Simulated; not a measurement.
# Sr2GaSbO6 (I4/m): band gap by G0W0 on LDA, part 2 of 3

Wanted: the gap of Sr2GaSbO6 (I4/m) with a many-body correction, and the time that it takes.

LDA, then G0W0 on it, plane waves, PAW. Known limits of the many-body steps: finite bands, screening cutoff and k mesh; no spin-orbit coupling in G0W0; d shells not analysed.

So far. Step 2 (Bands along the symmetry lines): Over mesh and path the gap is 1.206 eV, from k = (0.000, 0.000, 0.167) to k = Γ. The least direct gap found is 1.209 eV, at k = Γ. The pressure in this cell is -11 GPa; the cell is kept.

### 3. G0W0 on the 4×4×4 mesh

G0W0 replaces the xc potential by a self-energy built once from the orbitals of the start. Levels are corrected in the window of bands that the input names, at points of the mesh.

This step: G0W0 on LDA, plane waves, PAW; PAW set soft_1.

input.yaml

```yaml
crystal:
  lattice:
    - [-2.797294, 2.797294, 4.052986]
    - [2.797294, -2.797294, 4.052986]
    - [2.797294, 2.797294, -4.052986]
  atoms:
    - { symbol: Sr, position: [0.75, 0.25, 0.5] }
    - { symbol: Sr, position: [0.25, 0.75, 0.5] }
    - { symbol: Ga, position: [0.0, 0.0, 0.0] }
    - { symbol: Sb, position: [0.5, 0.5, 0.0] }
    - { symbol: O, position: [0.791948, 0.708613, 0.500561] }
    - { symbol: O, position: [0.291387, 0.791948, 0.083335] }
    - { symbol: O, position: [0.708613, 0.208052, 0.916665] }
    - { symbol: O, position: [0.208052, 0.291387, 0.499439] }
    - { symbol: O, position: [0.747908, 0.747908, 0.0] }
    - { symbol: O, position: [0.252092, 0.252092, 0.0] }
kpoints:
  mp_grid: { grid: [4, 4, 4] }
hamiltonian:
  xc: lda
  pseudopotentials: { kind: paw, paw: { folder: soft_1 }, xc_functional: pbe }
scf:
  occupations: { method: fixed }
gw:
  n_empty_bands: 582
  ecut_chi: 160.0
  qp_bands: [v3, c3]
  qp_kpoints: band_edges
  screening: { model: contour_deformation }
```

The run is started by

```
dft run input.yaml --threads 2 --pin off --max-ram 92160MiB --backend cuda --events-out ev --progress --plain --runs-dir out --devices 1 --max-vram 13GiB
```

Numbers of over 12 decimals in the logs are rounded to 6 here.

The log of the run:

```text
GPUs: using 1 of 1 available (devices: 1).
[...]
GPU FFT provider: cuFFT
GPU libraries: cuBLAS 13.8.2, cuFFT 12.4.0, cuSOLVER 12.3.4
Crystal: 10 atoms, lattice volume = 126.856 Å³
Basis set: ecut = 420 eV, 2469 PW (Γ)
Bands: 52, of which v1, the nominal top of the filled ones, is band 42 counted from 1 (41 counted from 0)
Symmetry: 8 space group operations
[...]
k-points: 14 of 64
[...]
GPU buffer pool allocated for 64000 grid points (all kernels)
[...]
SCF iter   1: F=—  HF=-20273.840099 eV  |F-HF|=—  |Δ(HF+E_count)|=         —  Δρ=7.37e-2  dr2=6.78e0  ethr=3.10e-3  ⟨swp⟩=6.8  Hψ=3035  notcnv=0  defer=95
[...]
SCF iter  10: F=-20271.193743 eV  HF=-20271.193743 eV  |F-HF|=5.40e-9  |Δ(HF+E_count)|=   7.17e-8  Δρ=3.24e-6  dr2=1.43e-8  ethr=1.19e-10  ⟨swp⟩=16.1  Hψ=3694  notcnv=0
SCF 1 converged in 10 iterations: F = -20271.193743 eV  dr2 = 1.43e-8
[...]
NSCF: frozen V_eff on 14 k-points
the band table was solved once the SCF had ended and its energy, with any forces and stress, was formed, with the checks that follow a solve (3006 applications of the Hamiltonian). They found nothing against the state; the energy, forces and stress were not computed again (output.eigenvalues in the input reference)
[...]
G₀W₀ screening: q 1/14
[... further progress lines ...]
[...]
SCF converged after 10 iterations
Free energy (F): -20271.193743 eV
[...]
Internal energy: -20271.193743 eV  (E = F + TS)
E sigma→0 (E₀):  -20271.193743 eV
Fermi energy:    8.937302 eV
[...]
--- Band table (eV; the first three rows and the last of 14) ---
  k-point 0: bands = [... 38 lower, 8.3308, 8.3308, 8.9371, 8.9371, 10.1452, 14.3518, 14.5938, 14.7209, ... 6 higher]
  k-point 1: bands = [... 38 lower, 8.1638, 8.3143, 8.3563, 8.9373, 11.5306, 15.1705, 15.4177, 15.4473, ... 6 higher]
  k-point 2: bands = [... 38 lower, 7.8308, 7.8612, 8.0999, 8.9222, 13.2637, 16.0749, 16.0828, 16.2961, ... 6 higher]
  k-point 13: bands = [... 38 lower, 7.8917, 8.1095, 8.1095, 8.9026, 13.4382, 15.7790, 15.8672, 16.0600, ... 6 higher]
--- G₀W₀: contour deformation, 7 samples at zero and on the imaginary axis and 3 off it, 64 q-points, 582 empty bands' worth ---
  eigenvalues of the whole cell's RPA ε∞ on this k-mesh (on a slab, of 1 + 4πα/V) = 4.6635, 4.6762, 4.6762; static W/v taken at q = 0 is 0.214041
  bands read: the sum over 624 bands ends inside a degenerate multiplet in 1 slot, whose members it reads at an even weight; the widest, k=13: bands 624 to 625 (counted from 1) at 1/2 each
  gw.qp_kpoints: band_edges: 14 of 14 stored k-points solved, in 1 pass; an edge of the gap read off the rows below is read off those points alone
  `?` marks the rows in doubt; gw_qp.tsv's column doubts and the gw_qp event give each row's grounds
    ik  band        ε_KS         Σx   Σc(E_QP)       V_xc       Z   E_QP_lin       E_QP  E_QP is
     0    40      8.3308   -25.8235     4.4882   -20.6973  0.7389     7.6830     7.6928  root
     0    41      8.9371   -26.2560     4.7187   -20.8508  0.7433     8.2406     8.2507  root
     0    42      8.9371   -26.2560     4.7187   -20.8508  0.7433     8.2406     8.2507  root
     0    43     10.1452   -16.8430    -2.3555   -20.0201  0.7915    10.9733    10.9668  root
     0    44     14.3518    -6.3148    -4.4971   -11.9013  0.8311    15.4655    15.4413  root
     0    45     14.5938    -9.2119    -4.5576   -14.8923  0.8185    15.7442    15.7166  root
     1    40      8.3143   -25.4194     4.7069   -19.9843  0.7394     7.5721     7.5862  root
     1    41      8.3563   -25.7386     4.6837   -20.3744  0.7352     7.6625     7.6758  root
     1    42      8.9373   -26.2581     4.7240   -20.8467  0.7430     8.2398     8.2500  root
     1    43     11.5306   -16.0591    -3.3839   -20.5194  0.7921    12.6278    12.6071  root
     1    44     15.1705    -7.7140    -4.5776   -13.4406  0.8197    16.3530    16.3195  root
     1    45     15.4177    -9.2375    -4.7096   -15.1209  0.8096    16.6302    16.5915  root
     2    40      7.8612   -25.1189     4.6406   -19.7497  0.7389     7.1191     7.1326  root
     2    41      8.0999   -26.5566     4.3572   -21.5709  0.7402     7.4610     7.4714  root
     2    42      8.9222   -26.2091     4.7216   -20.7986  0.7428     8.2231     8.2334  root
     2    43     13.2637   -16.5724    -4.1200   -21.9608  0.7725    14.5611    14.5321  root
     2    44     16.0749   -14.5125    -5.4435   -21.4497  0.7513    17.5925    17.5685  root
     2    45     16.0828    -9.1048    -4.6788   -15.0289  0.8050    17.3599    17.3281  root
     3    40      8.4189   -25.6113     4.5514   -20.4073  0.7371     7.7543     7.7662  root
     3    41      8.6532   -25.9260     4.6303   -20.6095  0.7424     7.9564     7.9671  root
     3    42      8.7550   -26.0700     4.7125   -20.6591  0.7423     8.0458     8.0566  root
     3    43     11.2020   -16.1053    -3.1997   -20.3382  0.7924    12.2518    12.2353  root
     3    44     14.6697   -11.0658    -4.6723   -16.9128  0.8001    15.8789    15.8444  root
     3    45     14.9624    -6.8099    -4.5698   -12.5123  0.8253    16.1257    16.0949  root
     4    40      8.1100   -25.6269     4.6147   -20.3315  0.7346     7.4157     7.4293  root
     4    41      8.2840   -25.7560     4.7266   -20.3300  0.7351     7.5704     7.5848  root
     4    42      8.7512   -26.0913     4.6993   -20.6967  0.7422     8.0451     8.0559  root
     4    43     12.9408   -15.9887    -4.0574   -21.2832  0.7784    14.2063    14.1779  root
     4    44     14.7095   -13.5331    -4.7449   -19.5893  0.7814    16.0453    16.0208  root
     4    45     16.1164    -8.3248    -4.7335   -14.3004  0.8100    17.3899    17.3586  root
     5    40      8.1466   -25.6632     4.7418   -20.2180  0.7329     7.4283     7.4433  root
     5    41      8.2340   -25.6600     4.6768   -20.2861  0.7359     7.5226     7.5368  root
     5    42      8.7455   -26.0936     4.7028   -20.6947  0.7421     8.0385     8.0494  root
     5    43     12.9549   -16.0470    -4.0511   -21.3360  0.7782    14.2209    14.1927  root
     5    44     14.6634   -13.3618    -4.7441   -19.4102  0.7828    15.9920    15.9676  root
     5    45     16.0749    -8.5308    -4.7265   -14.5012  0.8087    17.3499    17.3189  root
     6    40      8.3764   -25.8732     4.5758   -20.6179  0.7405     7.6858     7.6970  root
     6    41      8.4450   -25.8011     4.7122   -20.3788  0.7399     7.7224     7.7348  root
     6    42      8.5484   -25.9379     4.5924   -20.6733  0.7408     7.8656     7.8764  root
     6    43     12.7183   -15.5479    -4.0753   -20.8472  0.7817    13.9727    13.9424  root ?
     6    44     13.7137   -13.2473    -4.4547   -18.9314  0.7962    14.9715    14.9431  root
[...]
9    45     15.2946   -10.2448    -4.6497   -16.0999  0.8013    16.5428    16.5000  root ?
[...]
10    45     15.8114    -7.8666    -4.6305   -13.7115  0.8134    17.0648    17.0258  root ?
[...]
11    44     14.7639   -13.6655    -4.7639   -19.7443  0.7762    16.1003    16.0788  root
    11    45     15.8589    -9.7796    -4.6843   -15.6707  0.8061    17.1043    17.0657  root ?
    12    40      7.9885   -25.6078     4.5591   -20.3780  0.7350     7.3044     7.3178  root
    12    41      8.4965   -25.9152     4.7044   -20.5305  0.7351     7.8036     7.8163  root
    12    42      8.5039   -25.7278     4.7543   -20.2436  0.7405     7.7608     7.7739  root
    12    43     13.5951   -16.5982    -4.3173   -22.2297  0.7652    14.9403    14.9092  root
    12    44     14.9329   -13.9410    -4.8365   -20.1349  0.7770    16.3194    16.2902  root
    12    45     16.2365    -8.5493    -4.7147   -14.5367  0.8077    17.5429    17.5093  root
    13    40      8.1095   -25.4937     4.6800   -20.1399  0.7324     7.4220     7.4357  root
    13    41      8.1095   -25.4937     4.6800   -20.1399  0.7324     7.4220     7.4357  root
    13    42      8.9026   -26.3537     4.6399   -21.0659  0.7390     8.2449     8.2548  root
    13    43     13.4382   -16.7043    -4.1817   -22.1778  0.7704    14.7643    14.7299  root
    13    44     15.7790    -8.4941    -4.5245   -14.2535  0.8092    17.0462    17.0138  root
    13    45     15.8672    -8.8554    -4.5930   -14.6548  0.8098    17.1142    17.0735  root ?
```

The job ended after 44 s (1 × NVIDIA H100 80GB HBM3 (shared by 6 runs) with 2 threads of AMD EPYC 7R13 (Zen 3), shared host; peak memory 2.6 GiB).

This step gave:

```yaml
bands_summed: 624
rpa_eps_infinity_on_this_mesh_eigenvalues: 4.664, 4.676, 4.676
plane_waves_in_the_screening_matrix: 577
q_points_in_the_mesh: 64
g0w0_gap_over_the_corrected_points: 2.712 eV
k_of_the_valence_top: -0.5, -0.5, -0.5
k_of_the_conduction_bottom: 0, 0, 0
starting_gap_on_the_mesh: 1.208 eV
z_at_the_valence_top: 0.7390
z_at_the_conduction_bottom: 0.7915
least_direct_g0w0_gap_over_the_corrected_points: 2.716 eV
```

Over all 14 irreducible mesh points the G0W0 gap is 2.712 eV, from k = (-0.500, -0.500, -0.500) to k = Γ. The LDA gap of this run on the mesh is 1.208 eV. Other states bound it: the two that bound the G0W0 gap lie 1.243 eV apart in LDA, so state for state the correction is 2.712 − 1.243 = +1.469 eV, while gap against gap it is 2.712 − 1.208 = +1.504 eV. The start of this run differs from the step before in mesh (6×6×6 and 4×4×4). The program marks 5 of the 84 corrected levels as in doubt (Σc rises), neither edge state among them.

Labels follow the order of the start: v1 is the top filled band, c1 the lowest empty one; levels that stay degenerate share a row, the window can cut a multiplet, doubted levels are not marked in this list, bands outside the window were not corrected, and the list may be a part of the corrected levels. The levels before and after the correction (eV, zero at the valence-band top of each column):

```
           conduction bottom  valence top
Kohn-Sham               1.21         0.00
     G0W0               2.71         0.00
```

```
                            level  occupation  energy (eV)
Kohn-Sham                    Γ v3           2       -0.606
Kohn-Sham                 Γ v2-v1           2        0.000
Kohn-Sham                    Γ c1           0        1.208
Kohn-Sham                    Γ c2           0        5.415
Kohn-Sham                    Γ c3           0        5.656
Kohn-Sham  (-0.5 -0.5 -0.5) v3-v2           2       -0.828
Kohn-Sham     (-0.5 -0.5 -0.5) v1           2       -0.035
Kohn-Sham     (-0.5 -0.5 -0.5) c1           0        4.501
Kohn-Sham     (-0.5 -0.5 -0.5) c2           0        6.842
Kohn-Sham     (-0.5 -0.5 -0.5) c3           0        6.930
     G0W0                    Γ v3           2       -0.562
     G0W0                 Γ v2-v1           2       -0.004
     G0W0                    Γ c1           0        2.712
     G0W0                    Γ c2           0        7.187
     G0W0                    Γ c3           0        7.462
     G0W0  (-0.5 -0.5 -0.5) v3-v2           2       -0.819
     G0W0     (-0.5 -0.5 -0.5) v1           2        0.000
     G0W0     (-0.5 -0.5 -0.5) c1           0        6.475
     G0W0     (-0.5 -0.5 -0.5) c2           0        8.759
     G0W0     (-0.5 -0.5 -0.5) c3           0        8.819
```

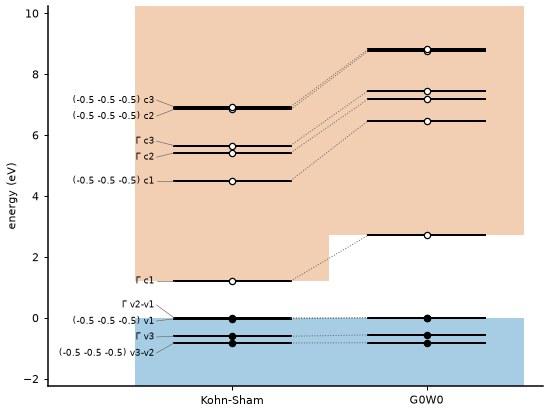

Levels before and after the correction. Shaded: valence and conduction bands. Filled marks are occupied levels, open marks empty ones.

The parts of the quasiparticle energy for the two states that bound the G0W0 gap, in eV on the run's own scale (QP = start + Σx + Σc − Vxc, with Σc at the quasiparticle energy):

```csv
edge,k,band,start,Σx,Σc,Vxc,Z,QP
valence top,"(-0.500, -0.500, -0.500)",42,8.903,−26.354,4.640,−21.066,0.739,8.255
conduction bottom,Γ,43,10.145,−16.843,−2.356,−20.020,0.791,10.967
```

(Continued in part 3 of 3.)

[Paths, hosts, dates, memory and timing lines, banners, echoed tables and standing remarks are left out of the program output.]

[Logs are printed without paths, hosts, clocks, repeated set-up lines and the standing remarks that a program may print on its own settings, such as how far it seeks lower states.]

[Runs of the session that timed out or met a known fault of the program may be left out.]

[Cells called generated may have been cut or substituted from an entry of the Crystallography Open Database or the Materials Project.]

[Hosts, paths, dates, database ids (printed as entryN), source tags and the programs' standing remarks are cut or masked in the printed files.]

[Where an RPA ε∞ is given, it is that of the G0W0 mesh and is not shown converged in it. Names of k-points follow the symmetry that the program found, which can be lower than the space group named. Band edges on a path are those of the sampled points; other points can move an edge, and change direct to indirect where valleys lie close.]

[Hybrid gaps are those of their k-mesh and are not shown converged in it.]
